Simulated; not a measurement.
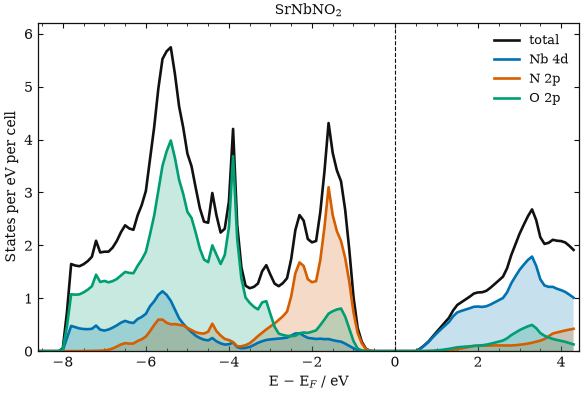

Density of states of SrNbNO2, space group P4/mmm, 5 atoms in the cell. Computed with an electronic-structure code: DFT HSE06, scalar-relativistic, plane waves, PAW, no spin polarisation, 6×6×6 k mesh, 420 eV cutoff, Gaussian smearing of 0.1 eV. Energies are counted from the Fermi level. The partial curves are projected on Löwdin-orthogonalised atomic shells.

There is a gap; over the k points computed it is 1.11 eV. By projected weight, the top eV of the valence band is N 2p (70 %) and O 2p (25 %); the bottom eV of the conduction band is Nb 4d almost alone. The gap is of charge-transfer type, from anion p to metal d states. The upper group of valence states starts about 7.5 eV under the valence-band top (which lies at −0.5 eV on this axis), with a gap beneath it; it holds about 18 electrons a cell. The tallest peak in the window is at −5.4 eV; by projected weight it is O 2p (70 %) and Nb 4d (15 %).

The cell is at −6 GPa in this functional.

Run time: the HSE06 single point behind this (5 atoms in its input) took 8.9 min of wall time on 2 threads of Arm Neoverse V2, with a peak memory of 3.2 GiB. The host was shared with other jobs. The program was a development build.
